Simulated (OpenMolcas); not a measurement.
Run report: Co²⁺, multiconfigurational calculation

- system: Co²⁺, among 6 point charges of −2.2 e at 1.9 Å, tetragonal octahedron (D4h), axial distortion 1.1, whose field is part of the energies.
- method: state-averaged CASSCF, active space 7 electrons in the shell 3d, basis ANO-RCC-VDZP, DKH2 scalar Hamiltonian, spin-orbit coupling by RASSI with atomic mean-field integrals (OpenMolcas)

## Input file
```
&GATEWAY
Coord
1

Co 0.0 0.0 0.0
Basis=ANO-RCC-VDZP
Group=XYZ
NoMove
AngMom=0.0 0.0 0.0
AMFI
XField
3 Angstrom 0
1.900000 0.000000 0.000000 -2.200000
0.000000 1.900000 0.000000 -2.200000
0.000000 0.000000 2.090000 -2.200000
&SEWARD
&RASSCF
FileOrb=start.orb
Symmetry=1
Spin=4
nActEl=7 0 0
Inactive=3 6
Ras2=5 0
CIRoot=10 10 1
SDav=10
CIMx=300
Iter=120 100
PrWF=0.3
OrbListing=Nothing
MaxOrb=0
SupSym
1
10 4 5 6 7 8 11 12 13 14 15
0
>>> COPY $Project.JobIph JOB001
&RASSCF
FileOrb=start.orb
Symmetry=1
Spin=2
nActEl=7 0 0
Inactive=3 6
Ras2=5 0
CIRoot=40 40 1
SDav=40
CIMx=300
Iter=120 100
PrWF=0.3
OrbListing=Nothing
MaxOrb=0
SupSym
1
10 4 5 6 7 8 11 12 13 14 15
0
>>> COPY $Project.JobIph JOB002
&RASSI
NrOfJobIphs=2 10 40
1 2 3 4 5 6 7 8 9 10
1 2 3 4 5 6 7 8 9 10 11 12 13 14 15 16 17 18 19 20 21 22 23 24 25 26 27
28 29 30 31 32 33 34 35 36 37 38 39 40
IphNames
JOB001
JOB002
EJob
SpinOrbit
DIPRint=1.0
SOCoupling=1000.0
Subsets=2
Property=9
'ANGMOM' 1 'ANGMOM' 2 'ANGMOM' 3 'MLTPL  1' 1 'MLTPL  1' 2 'MLTPL  1' 3
'AMFI' 1 'AMFI' 2 'AMFI' 3
SOProperty=3
'ANGMOM' 1 'ANGMOM' 2 'ANGMOM' 3
```

The file start.orb holds starting orbitals from an earlier step. A driver script formed the levels outside the program, from RASSI's spin-orbit matrix and the active-space energies, averaged over the components of each term or state.

Run as:
```bash
OMP_NUM_THREADS=1 MOLCAS_MEM=1689 MOLCAS_PROJECT=a pymolcas a.inp > a.log  # once for each step of the input, in one work folder
```

## The program's output (extracts)
```
--- SEWARD ---
Basis set label: CO.ANO-RCC...5S4P2D1F.

      Electronic valence basis set:
      ------------------
      Associated Effective Charge  27.000000 au
      Associated Actual Charge     27.000000 au
      Nuclear Model: Point charge

      Shell  nPrim  nBasis  Cartesian Spherical Contaminant
         s      21       5        X
         p      15       4        X
         d      10       2                 X
         f       6       1                 X
                  Relativistic Douglas-Kroll-Hess integrals:
                    - DKH order of Hamiltonian: 2
                    - DKH order of Properties : 0
                  Atomic mean-field integrals
--- RASSCF ---
Wave function specifications:
      -----------------------------

      Number of closed shell electrons          18
      Number of electrons in active shells       7
      Max number of holes in RAS1 space          0
      Max nr of electrons in RAS3 space          0
      Number of inactive orbitals                9
      Number of active orbitals                  5
      Number of secondary orbitals              20
      Spin quantum number                      1.5
      State symmetry                             1
Orbital specifications:
      -----------------------

      Symmetry species                           1   2
                                                ag  au
      Frozen orbitals                            0   0
      Inactive orbitals                          3   6
      Active orbitals                            5   0
      RAS1 orbitals                              0   0
      RAS2 orbitals                              5   0
      RAS3 orbitals                              0   0
      Secondary orbitals                         7  13
      Deleted orbitals                           0   0
      Number of basis functions                 15  19
      Number of CSFs                            10
      Number of root(s) required                10
      Iter CI   SX   CI       RASSCF       Energy    max ROT     max BLB   max BLB  Level Ln srch  Step   QN
          iter iter root      energy       change     param      element    value   shift minimum  type update
 Nr of preliminary CI iterations:   1
      Total energies have been shifted. Add                -1000.00 au
        1   1    6    0  -398.06889400    0.00E+00  -1.07E-01*   8  15 1  2.76E-01*  0.00   0.00    SX    NO
        2   1    6    0  -398.08863952   -1.97E-02*  7.86E-02    6  12 2  2.25E-01*  0.00   0.00    SX    NO
        3   1    6    0  -398.09063022   -1.99E-03* -6.91E-02    4  10 2 -1.99E-01*  0.00   0.00    SX    NO
        4   1    6    0  -398.09713433   -6.50E-03*  6.68E-02    6  12 2  1.87E-01*  0.00   0.00    SX    NO
        5   1    6    0  -398.09769926   -5.65E-04* -2.88E-02    4  10 2 -1.79E-01*  0.00   0.51    LS   YES
        6   1    5    0  -398.12527003   -2.76E-02* -4.66E-03    4  10 2 -1.93E-02*  0.00   1.14    QN   YES
        7   1    5    0  -398.12571627   -4.46E-04*  3.86E-04    6  12 2  1.70E-03*  0.00   0.93    QN   YES
        8   1    3    0  -398.12571894   -2.67E-06* -3.16E-05    8  15 1  7.62E-05   0.00   1.00    QN   YES
        9   1    3    0  -398.12571895   -7.50E-09  -9.68E-06    8  15 1  1.85E-05   0.00   1.30    QN   YES
      Convergence after  9 iterations
       10   1    3    0  -398.12571895   -4.46E-10  -9.68E-06    6  12 2 -9.24E-07   0.00   1.30    QN   YES
      Natural orbitals and occupation numbers for root  1
      sym 1:   1.076038   1.923962   1.000000   1.923962   1.076038
      Natural orbitals and occupation numbers for root  2
      sym 1:   1.024663   1.024663   1.975337   1.975337   1.000000
      Natural orbitals and occupation numbers for root  3
      sym 1:   1.975337   1.024663   1.024663   1.975337   1.000000
::    RASSCF root number  1 Total energy:  -1398.17503566
::    RASSCF root number  2 Total energy:  -1398.16818718
::    RASSCF root number  3 Total energy:  -1398.16818718
::    RASSCF root number  4 Total energy:  -1398.14792252
::    RASSCF root number  5 Total energy:  -1398.14428944
::    RASSCF root number  6 Total energy:  -1398.14428944
::    RASSCF root number  7 Total energy:  -1398.11506397
::    RASSCF root number  8 Total energy:  -1398.07236520
::    RASSCF root number  9 Total energy:  -1398.07236520
::    RASSCF root number 10 Total energy:  -1398.04948372
--- RASSCF ---
Wave function specifications:
      -----------------------------

      Number of closed shell electrons          18
      Number of electrons in active shells       7
      Max number of holes in RAS1 space          0
      Max nr of electrons in RAS3 space          0
      Number of inactive orbitals                9
      Number of active orbitals                  5
      Number of secondary orbitals              20
      Spin quantum number                      0.5
      State symmetry                             1
Orbital specifications:
      -----------------------

      Symmetry species                           1   2
                                                ag  au
      Frozen orbitals                            0   0
      Inactive orbitals                          3   6
      Active orbitals                            5   0
      RAS1 orbitals                              0   0
      RAS2 orbitals                              5   0
      RAS3 orbitals                              0   0
      Secondary orbitals                         7  13
      Deleted orbitals                           0   0
      Number of basis functions                 15  19
      Number of CSFs                            40
      Number of root(s) required                40
      Iter CI   SX   CI       RASSCF       Energy    max ROT     max BLB   max BLB  Level Ln srch  Step   QN
          iter iter root      energy       change     param      element    value   shift minimum  type update
 Nr of preliminary CI iterations:   1
      Total energies have been shifted. Add                -1000.00 au
        1   1    4    0  -398.00468643    0.00E+00  -6.75E-03    6  13 1 -1.56E-02*  0.00   0.00    SX    NO
        2   1    5    0  -398.00481766   -1.31E-04*  4.90E-03    4  12 2 -1.86E-02*  0.00   0.00    SX    NO
        3   1    5    0  -398.00481838   -7.25E-07*  5.19E-03    5  10 2  1.59E-02*  0.00   0.00    SX    NO
        4   1    5    0  -398.00481229    6.09E-06* -5.18E-03    4  12 2 -1.66E-02*  0.00   0.00    SX    NO
        5   1    5    0  -398.00480941    2.88E-06*  3.60E-03    4  12 2  1.66E-02*  0.00   0.50    SX   YES
        6   1    5    0  -398.00501666   -2.07E-04* -9.85E-04    4  12 2 -6.33E-03*  0.00   0.72    QN   YES
        7   1    4    0  -398.00505210   -3.54E-05*  9.81E-06    6  11 2 -4.82E-05   0.00   1.01    QN   YES
        8   1    2    0  -398.00505210   -2.98E-09   1.28E-07    4  12 2  1.46E-06   0.00   1.00    QN   YES
      Convergence after  8 iterations
        9   1    2    0  -398.00505210   -1.59E-12   1.28E-07    4  12 2  2.29E-07   0.00   1.00    QN   YES
      Natural orbitals and occupation numbers for root  1
      sym 1:   1.926371   1.931184   1.027554   1.926371   0.188520
      Natural orbitals and occupation numbers for root  2
      sym 1:   1.911610   1.820549   0.307917   1.911610   1.048313
      Natural orbitals and occupation numbers for root  3
      sym 1:   1.076163   1.896689   1.103310   1.896689   1.027150
::    RASSCF root number  1 Total energy:  -1398.10063184
::    RASSCF root number  2 Total energy:  -1398.08652197
::    RASSCF root number  3 Total energy:  -1398.08404824
::    RASSCF root number  4 Total energy:  -1398.07967141
::    RASSCF root number  5 Total energy:  -1398.07967141
::    RASSCF root number  6 Total energy:  -1398.07398113
::    RASSCF root number  7 Total energy:  -1398.07398113
::    RASSCF root number  8 Total energy:  -1398.07326329
::    RASSCF root number  9 Total energy:  -1398.06333221
::    RASSCF root number 10 Total energy:  -1398.05553961
::    RASSCF root number 11 Total energy:  -1398.05553961
::    RASSCF root number 12 Total energy:  -1398.05383813
::    RASSCF root number 13 Total energy:  -1398.04166964
::    RASSCF root number 14 Total energy:  -1398.04166964
::    RASSCF root number 15 Total energy:  -1398.04144275
::    RASSCF root number 16 Total energy:  -1398.03660283
::    RASSCF root number 17 Total energy:  -1398.03541864
::    RASSCF root number 18 Total energy:  -1398.03473957
::    RASSCF root number 19 Total energy:  -1398.03473957
::    RASSCF root number 20 Total energy:  -1398.03156758
::    RASSCF root number 21 Total energy:  -1398.02465012
::    RASSCF root number 22 Total energy:  -1398.02465012
::    RASSCF root number 23 Total energy:  -1398.01889913
::    RASSCF root number 24 Total energy:  -1398.01805309
::    RASSCF root number 25 Total energy:  -1398.01633122
::    RASSCF root number 26 Total energy:  -1398.01633122
::    RASSCF root number 27 Total energy:  -1398.01627208
::    RASSCF root number 28 Total energy:  -1398.01295862
::    RASSCF root number 29 Total energy:  -1397.95927414
::    RASSCF root number 30 Total energy:  -1397.95927414
--- RASSI ---
SPIN-FREE ENERGIES:
  (Shifted by EMIN (a.u.) =      -1398.1750356561)

 SF State       Relative EMIN(au)   Rel lowest level(eV)    D:o, cm**(-1)      L_eff

     1             0.0000000000        0.0000000000              0.0000         2.9
     2             0.0068484751        0.1863565000           1503.0665         3.0
     3             0.0068484751        0.1863565000           1503.0665         3.0
     4             0.0271131351        0.7377859922           5950.6453         3.0
     5             0.0307462147        0.8366471239           6748.0141         3.0
     6             0.0307462147        0.8366471239           6748.0141         3.0
     7             0.0599716909        1.6319128450          13162.2648         3.0
    11             0.0744038185        2.0246310427          16329.7506         4.0
    12             0.0885136850        2.4085800717          19426.5084         4.0
    13             0.0909874161        2.4758937227          19969.4296         4.3
    14             0.0953642494        2.5949934243          20930.0335         4.0
    15             0.0953642494        2.5949934243          20930.0335         4.0
    16             0.1010545301        2.7498338492          22178.9057         4.1
    17             0.1010545301        2.7498338492          22178.9057         4.1
    18             0.1017723674        2.7693671989          22336.4528         3.9
     8             0.1026704560        2.7938054339          22533.5605         1.1
     9             0.1026704560        2.7938054339          22533.5605         1.1
    19             0.1117034447        3.0396055798          24516.0724         4.0
    20             0.1194960467        3.2516530829          26226.3508         3.9
    21             0.1194960467        3.2516530829          26226.3508         3.9
    22             0.1211975279        3.2979527446          26599.7828         2.3
    10             0.1255519372        3.4164422565          27555.4651         1.1
    23             0.1333660203        3.6290742910          29270.4581         4.1
    24             0.1333660203        3.6290742910          29270.4581         4.1
    25             0.1335929103        3.6352482809          29320.2547         4.8
    26             0.1384328222        3.7669489939          30382.4926         4.3
    27             0.1396170199        3.7991726558          30642.3940         4.1
    28             0.1402960845        3.8176509432          30791.4314         4.4
    29             0.1402960845        3.8176509432          30791.4314         4.4
    30             0.1434680766        3.9039652467          31487.6032         4.5
    31             0.1503855341        4.0921988531          33005.8097         3.3
    32             0.1503855341        4.0921988531          33005.8097         3.3
    33             0.1561365263        4.2486913233          34268.0065         3.3
    34             0.1569825621        4.2717131317          34453.6900         2.9
    35             0.1587044386        4.3185677780          34831.5982         3.7
    36             0.1587044386        4.3185677780          34831.5982         3.7
    37             0.1587635755        4.3201769745          34844.5772         3.2
    38             0.1620770343        4.4103407808          35571.7973         4.4
    39             0.2157615122        5.8711698444          47354.1783         2.9
    40             0.2157615122        5.8711698444          47354.1783         2.9
Eigenvalues of complex Hamiltonian:
   -----------------------------------
  (Shifted by EMIN (a.u.) =      -1398.1750356561)

 SO State       Relative EMIN(au)   Rel lowest level(eV)    D:o, cm**(-1)     J-value

     1            -0.0012645847        0.0000000000              0.0000         3.9
     2            -0.0012645847        0.0000000000              0.0000         3.9
     3            -0.0006024703        0.0180170508            145.3173         3.5
     4            -0.0006024703        0.0180170508            145.3173         3.5
     5             0.0055303722        0.1849001990           1491.3207         2.3
     6             0.0055303722        0.1849001990           1491.3207         2.3
     7             0.0067525166        0.2181564425           1759.5504         2.4
     8             0.0067525166        0.2181564425           1759.5504         2.4
     9             0.0070250654        0.2255728726           1819.3679         2.9
    10             0.0070250654        0.2255728726           1819.3679         2.9
    11             0.0075775356        0.2406063522           1940.6211         2.6
    12             0.0075775356        0.2406063522           1940.6211         2.6
    13             0.0269428792        0.7675641965           6190.8228         2.5
    14             0.0269428792        0.7675641965           6190.8228         2.5
    15             0.0274222348        0.7806081265           6296.0291         2.6
    16             0.0274222348        0.7806081265           6296.0291         2.6
    17             0.0297072827        0.8427874485           6797.5392         2.5
    18             0.0297072827        0.8427874485           6797.5392         2.5
    19             0.0302270404        0.8569307758           6911.6128         2.7
    20             0.0302270404        0.8569307758           6911.6128         2.7
    21             0.0309008562        0.8752662360           7059.4983         2.8
    22             0.0309008562        0.8752662360           7059.4983         2.8
    23             0.0319913910        0.9049412002           7298.8430         2.4
    24             0.0319913910        0.9049412002           7298.8430         2.4
    25             0.0601280311        1.6705781831          13474.1217         2.5
    26             0.0601280311        1.6705781831          13474.1217         2.5
    27             0.0601331522        1.6707175342          13475.2457         2.7
    28             0.0601331522        1.6707175342          13475.2457         2.7
    29             0.0741162365        2.0512166430          16544.1780         2.9
    30             0.0741162365        2.0512166430          16544.1780         2.9
    31             0.0880647265        2.4307743920          19605.5177         3.6
    32             0.0880647265        2.4307743920          19605.5177         3.6
    33             0.0905349416        2.4979923681          20147.6672         2.4
    34             0.0905349416        2.4979923681          20147.6672         2.4
    35             0.0946711049        2.6105431045          21055.4501         3.6
    36             0.0946711049        2.6105431045          21055.4501         3.6
    37             0.0959325303        2.6448682405          21332.3010         3.0
    38             0.0959325303        2.6448682405          21332.3010         3.0
    39             0.1007053388        2.7747429745          22379.8114         3.0
    40             0.1007053388        2.7747429745          22379.8114         3.0
    41             0.1009991383        2.7827376666          22444.2929         3.6
Weights of the five most important spin-orbit-free states for each spin-orbit state.

 SO State  Total energy (au)           Spin-free states, spin, and weights
 -------------------------------------------------------------------------------------------------------
    1        -0.001265       1 1.5  0.8861    2 1.5  0.0539    3 1.5  0.0539    5 1.5  0.0021    6 1.5  0.0021
    2        -0.001265       1 1.5  0.8861    3 1.5  0.0539    2 1.5  0.0539    5 1.5  0.0021    6 1.5  0.0021
    3        -0.000602       1 1.5  0.9414    2 1.5  0.0269    3 1.5  0.0269    6 1.5  0.0018    5 1.5  0.0018
    4        -0.000602       1 1.5  0.9414    2 1.5  0.0269    3 1.5  0.0269    6 1.5  0.0018    5 1.5  0.0018
    5         0.005530       2 1.5  0.4855    3 1.5  0.4855    1 1.5  0.0151    5 1.5  0.0057    6 1.5  0.0057
    6         0.005530       3 1.5  0.4855    2 1.5  0.4855    1 1.5  0.0151    6 1.5  0.0057    5 1.5  0.0057
    7         0.006753       2 1.5  0.4481    3 1.5  0.4481    1 1.5  0.0883    4 1.5  0.0079    6 1.5  0.0030
    8         0.006753       2 1.5  0.4481    3 1.5  0.4481    1 1.5  0.0883    4 1.5  0.0079    6 1.5  0.0030
    9         0.007025       3 1.5  0.4684    2 1.5  0.4684    1 1.5  0.0353    4 1.5  0.0222    5 1.5  0.0020
   10         0.007025       3 1.5  0.4684    2 1.5  0.4684    1 1.5  0.0353    4 1.5  0.0222    5 1.5  0.0020
   11         0.007578       3 1.5  0.4864    2 1.5  0.4864    1 1.5  0.0197    5 1.5  0.0033    6 1.5  0.0033
   12         0.007578       2 1.5  0.4864    3 1.5  0.4864    1 1.5  0.0197    5 1.5  0.0033    6 1.5  0.0033
```

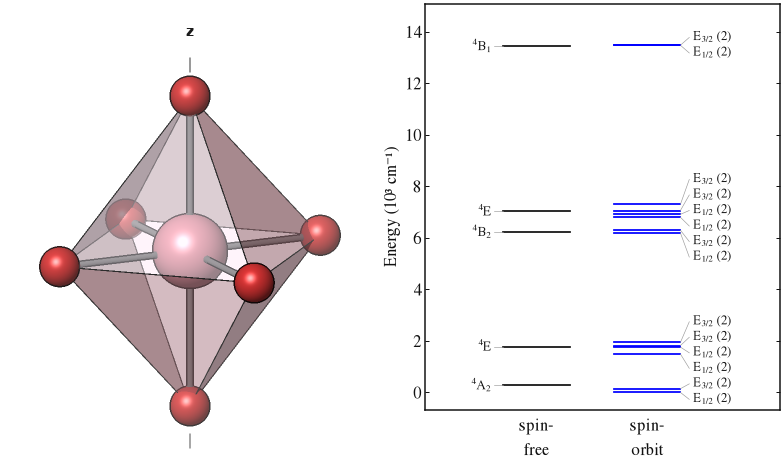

**Figure 1.** Co²⁺ (3d⁷) among 6 point charges of −2.2 e at 1.9 Å, arranged as: tetragonal octahedron (D4h), axial distortion 1.1, with its levels. Labels give the representation in O, Td, D4 or D3 as the site allows (double group for half-integer spin) where it could be assigned and, in brackets, the degeneracy; spin-free states, where drawn, share the zero of the spin-orbit levels. The ground level is E₁/₂, a Kramers doublet, 100 % from states of spin multiplicity 4. Its principal g values are 1.97, 5.33 and 5.33, easy-plane. The next level lies at 145 cm⁻¹ (E₃/₂). The lowest spin-free state is ⁴A₂, from the free-ion F term; of the same spin there follow at 1,500 cm⁻¹ (⁴E), 5,950 cm⁻¹ (⁴B₂) and 6,750 cm⁻¹ (⁴E) above it.

## Summary

- outcome: converged
- energy of the lowest spin-free term: −1398.17504 hartree
- energy of the lowest spin-orbit level: −1398.17630 hartree
- largest spread among components of a term: 0.0 cm⁻¹
- hardware: 1 thread of Intel Xeon @ 2.50GHz (Skylake/Cascade Lake), 192 GiB of memory available, shared host
- wall time: 16 s

## Notes

Without dynamic correlation the splittings between terms come out too large, often by 20 to 50 %. Caveats: point charges lack covalency, field too small at true ligand charges; small active space favours high spin, ground spin may be wrong.
